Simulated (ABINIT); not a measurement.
# Cs: positron calculation (part 1 of 2)

- system: Cs (1 atom in the cell)
- method: Kohn-Sham DFT of a periodic cell, PBEsol, JTH PAW PBE v2.0, no spin polarisation (ABINIT 10.8.3)

The structure derives from a Materials Project entry. The geometry was changed: volume scaled by 0.96.

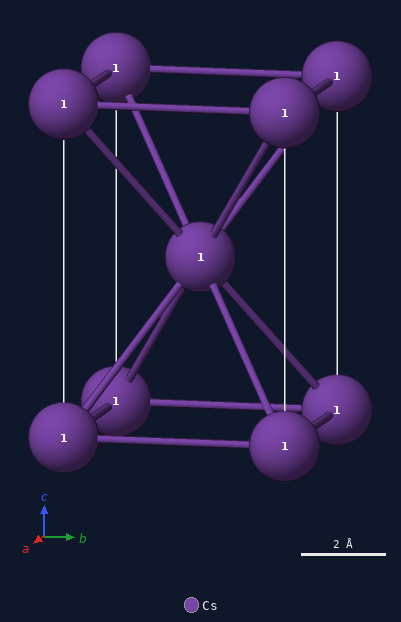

**Figure 1.** The structure as given in the input (ball-and-stick view of the cell 2 times as large as that of the calculation, set on its symmetry axes, seen slightly off an axis; atoms are numbered from 1 in the order of the input). An atom can appear more than once, as a periodic image.

The input
```
ndtset 2

pp_dirpath "./"
pseudos "Cs.GGA_PBE-JTH.xml"

structure "poscar:POSCAR"
natom 1
chkprim 0
chksymtnons 0
tolsym 1.0e-6

ecut 16.0
pawecutdg 32.0

ixc -116133

nstep 80

iomode 3
prteig 0
prtebands 0
prtwf 0

kptopt1 1
ngkpt1 5 5 5
nshiftk1 1
shiftk1 0.0 0.0 0.0
nband1 9
occopt1 3
tsmear1 0.00734986
tolvrs1 1.0e-10
prtden1 1

positron2 1
ixcpositron2 3
getden2 1
kptopt2 0
nkpt2 1
kpt2 0.0 0.0 0.0
nband2 1
occopt2 2
occ2 1.0
posocc2 1.0
toldfe2 1.0e-7
nline2 10
nnsclo2 2
optforces2 0
optstress2 0
prtden2 0
```

File POSCAR
```
Cs
1.0
   -2.7129077219      2.7129077219      4.0418640976
    2.7129077219     -2.7129077219      4.0418640976
    2.7129077219      2.7129077219     -4.0418640976
Cs
1
Direct
    0.0000000000      0.0000000000      0.0000000000  Cs
```

Command:
```bash
abinit run.abi > log 2>&1
```

What the program printed
```
.Version 10.8.3 of ABINIT
 DATASET    1 : space group I4/m m m (#139); Bravais tI (body-center tetrag.)
================================================================================
 Values of the parameters that define the memory need for DATASET  1.
     intxc =       0    ionmov =       0      iscf =      17    lmnmax =      18
     lnmax =       6     mgfft =      40  mpssoang =       3    mqgrid =    3001
     natom =       1  nloc_mem =       2    nspden =       1   nspinor =       1
    nsppol =       1      nsym =      16    n1xccc =       1    ntypat =       1
    occopt =       3   xclevel =       2
       mpw =        2467          nfft =       64000          nkpt =          18
 PAW method is used; the additional fine FFT grid is defined by:
   mgfftf=        54    nfftf =    157464
================================================================================
================================================================================

 DATASET    2 : space group I4/m m m (#139); Bravais tI (body-center tetrag.)
================================================================================
 Values of the parameters that define the memory need for DATASET  2.
     intxc =       0    ionmov =       0      iscf =      17    lmnmax =      18
     lnmax =       6     mgfft =      40  mpssoang =       3    mqgrid =    3001
     natom =       1  nloc_mem =       2    nspden =       1   nspinor =       1
    nsppol =       1      nsym =      16    n1xccc =       1    ntypat =       1
    occopt =       2   xclevel =       2
       mpw =        1239          nfft =       64000          nkpt =           1
 PAW method is used; the additional fine FFT grid is defined by:
   mgfftf=        54    nfftf =    157464
================================================================================
================================================================================

--------------------------------------------------------------------------------
------------- Echo of variables that govern the present computation ------------
--------------------------------------------------------------------------------
 -outvars: echo values of preprocessed input variables --------
            acell      1.0000000000E+00  1.0000000000E+00  1.0000000000E+00 Bohr
              amu      1.32905430E+02
          chkprim           0
      chksymtnons           0
             ecut      1.60000000E+01 Hartree
           getden1          0
           getden2          1
              ixc     -116133
      ixcpositron1          1
      ixcpositron2          3
           jdtset        1    2
           kptopt1          1
           kptopt2          0
         kptrlatt        5    0    0      0    5    0      0    0    5
          kptrlen1     5.12665260E+01
          kptrlen2     3.00000000E+01
            natom           1
            nband1          9
            nband2          1
           ndtset           2
            ngfft          40      40      40
          ngfftdg          54      54      54
             nkpt1         18
             nkpt2          1
            nline1          4
            nline2         10
           nnsclo1          0
           nnsclo2          2
            nstep          80
             nsym          16
           ntypat           1
           occopt1          3
           occopt2          2
        optforces1          2
        optforces2          0
        optstress1          1
        optstress2          0
        pawecutdg      3.20000000E+01 Hartree
         positron1          0
         positron2          1
           prtden1          1
           prtden2          0
        prtebands           0
           prteig           0
            prtwf           0
            rprim     -5.1266525993E+00  5.1266525993E+00  7.6380161826E+00
                       5.1266525993E+00 -5.1266525993E+00  7.6380161826E+00
                       5.1266525993E+00  5.1266525993E+00 -7.6380161826E+00
           shiftk1     0.00000000E+00  0.00000000E+00  0.00000000E+00
           shiftk2     5.00000000E-01  5.00000000E-01  5.00000000E-01
          spgroup         139
           toldfe1     0.00000000E+00 Hartree
           toldfe2     1.00000000E-07 Hartree
           tolsym      1.00000000E-06
           tolvrs1     1.00000000E-10
           tolvrs2     0.00000000E+00
           tsmear1     7.34986000E-03 Hartree
           tsmear2     1.00000000E-02 Hartree
            typat      1
           useylm           1
            znucl       55.00000

================================================================================

 chkinp: Checking input parameters for consistency, jdtset=   1.

 chkinp: Checking input parameters for consistency, jdtset=   2.

================================================================================
== DATASET  1 ==================================================================

--- !DatasetInfo
iteration_state: {dtset: 1, }
dimensions: {natom: 1, nkpt: 18, mband: 9, nsppol: 1, nspinor: 1, nspden: 1, mpw: 2467, }
cutoff_energies: {ecut:  16.0, pawecutdg:  32.0, }
electrons: {nelect:   9.00000000E+00, charge:   0.00000000E+00, occopt:   3.00000000E+00, tsmear:   7.34986000E-03, }
meta: {optdriver: 0, ionmov: 0, optcell: 0, iscf: 17, paral_kgb: 0, }
...

 Real(R)+Recip(G) space primitive vectors, cartesian coordinates (Bohr,Bohr^-1):
 R(1)= -5.1266526  5.1266526  7.6380162  G(1)=  0.0000000  0.0975295  0.0654620
 R(2)=  5.1266526 -5.1266526  7.6380162  G(2)=  0.0975295  0.0000000  0.0654620
 R(3)=  5.1266526  5.1266526 -7.6380162  G(3)=  0.0975295  0.0975295  0.0000000
 Unit cell volume ucvol=  8.0298668E+02 bohr^3
 Angles (23,13,12)=  1.21737752E+02  1.21737752E+02  8.70155880E+01 degrees

 Coarse grid specifications (used for wave-functions):

 getcut: wavevector=  0.0000  0.0000  0.0000  ngfft=  40  40  40
         ecut(hartree)=     16.000   => boxcut(ratio)=   2.11080

 Fine grid specifications (used for densities):

 getcut: wavevector=  0.0000  0.0000  0.0000  ngfft=  54  54  54
         ecut(hartree)=     32.000   => boxcut(ratio)=   2.01386

--- Pseudopotential description ------------------------------------------------
- pspini: atom type   1  psp file is ./Cs.GGA_PBE-JTH.xml
 Pseudopotential format is: paw10
 basis_size (lnmax)=  6 (lmn_size= 18), orbitals=   0   0   1   1   2   2
 Spheres core radius: rc_sph= 2.20660278
 Shapefunction is SIN type: shapef(r)=[sin(pi*r/rshp)/(pi*r/rshp)]**2
 Radius for shape functions =  2.00394208
 Compensation charge density is not taken into account in XC energy/potential

   4.74722240E+02                                ecore*ucvol(ha*bohr**3)
--------------------------------------------------------------------------------

================================================================================

--- !BeginCycle
iteration_state: {dtset: 1, }
solver: {iscf: 17, nstep: 80, nline: 4, wfoptalg: 10, }
tolerances: {tolvrs: 1.00E-10, }
...

     iter   Etot(hartree)      deltaE(h)  residm     nres2
 ETOT  1  -20.445270852406    -2.045E+01 3.877E-02 1.779E-02
 ETOT  2  -20.459729267182    -1.446E-02 6.259E-04 5.005E-03
 ETOT  3  -20.459747000119    -1.773E-05 1.049E-03 1.898E-03
 ETOT  4  -20.459769485419    -2.249E-05 2.272E-04 1.893E-04
 ETOT  5  -20.459772576525    -3.091E-06 1.530E-04 2.231E-05
 ETOT  6  -20.459772816333    -2.398E-07 3.572E-05 2.010E-06
 ETOT  7  -20.459772858414    -4.208E-08 1.423E-05 2.568E-07
 ETOT  8  -20.459772865832    -7.418E-09 1.088E-05 1.614E-08
 ETOT  9  -20.459772866119    -2.871E-10 3.817E-06 6.729E-10
 ETOT 10  -20.459772866137    -1.780E-11 3.110E-06 1.237E-10
 ETOT 11  -20.459772866136     1.162E-12 1.251E-06 2.176E-11

 At SCF step   11       nres2   =  2.18E-11 < tolvrs=  1.00E-10 =>converged.

 Cartesian components of stress tensor (hartree/bohr^3)
  sigma(1 1)=  7.62290904E-06  sigma(3 2)=  0.00000000E+00
  sigma(2 2)=  7.62290904E-06  sigma(3 1)=  0.00000000E+00
  sigma(3 3)=  8.94731300E-06  sigma(2 1)=  0.00000000E+00

--- !ResultsGS
iteration_state: {dtset: 1, }
comment   : Summary of ground state results
lattice_vectors:
- [ -5.1266526,   5.1266526,   7.6380162, ]
- [  5.1266526,  -5.1266526,   7.6380162, ]
- [  5.1266526,   5.1266526,  -7.6380162, ]
lattice_lengths: [  10.53112,   10.53112,   10.53112, ]
lattice_angles: [121.738, 121.738,  87.016, ] # degrees, (23, 13, 12)
lattice_volume:   8.0298668E+02
convergence: {deltae:  1.162E-12, res2:  2.176E-11, residm:  1.251E-06, diffor: null, }
etotal    :  -2.04597729E+01
entropy   :   0.00000000E+00
fermie    :   7.29220258E-03
cartesian_stress_tensor: # hartree/bohr^3
- [  7.62290904E-06,   0.00000000E+00,   0.00000000E+00, ]
- [  0.00000000E+00,   7.62290904E-06,   0.00000000E+00, ]
- [  0.00000000E+00,   0.00000000E+00,   8.94731300E-06, ]
pressure_GPa:  -2.3726E-01
xred      :
- [  0.0000E+00,   0.0000E+00,   0.0000E+00, Cs]
cartesian_forces: # hartree/bohr
- [ -0.00000000E+00,  -0.00000000E+00,  -0.00000000E+00, ]
force_length_stats: {min:   0.00000000E+00, max:   0.00000000E+00, mean:   0.00000000E+00, }
...

 Integrated electronic density in atomic spheres:
 ------------------------------------------------
 Atom  Sphere_radius  Integrated_density
    1        2.20660          5.33146561

================================================================================

 ----iterations are completed or convergence reached----

 Mean square residual over all n,k,spin=   21.479E-09; max=  12.512E-07
 reduced coordinates (array xred) for    1 atoms
       0.000000000000      0.000000000000      0.000000000000
 rms dE/dt=  0.0000E+00; max dE/dt=  0.0000E+00; dE/dt below (all hartree)
    1       0.000000000000      0.000000000000      0.000000000000

 cartesian coordinates (angstrom) at end:
    1      0.00000000000000     0.00000000000000     0.00000000000000

 cartesian forces (hartree/bohr) at end:
    1     -0.00000000000000    -0.00000000000000    -0.00000000000000
 frms,max,avg= 0.0000000E+00 0.0000000E+00   0.000E+00  0.000E+00  0.000E+00 h/b
```

Timing: a run of the ABINIT calculation behind this needed 17 s on one thread of Arm Neoverse V1. The host was shared, so the time is rough.
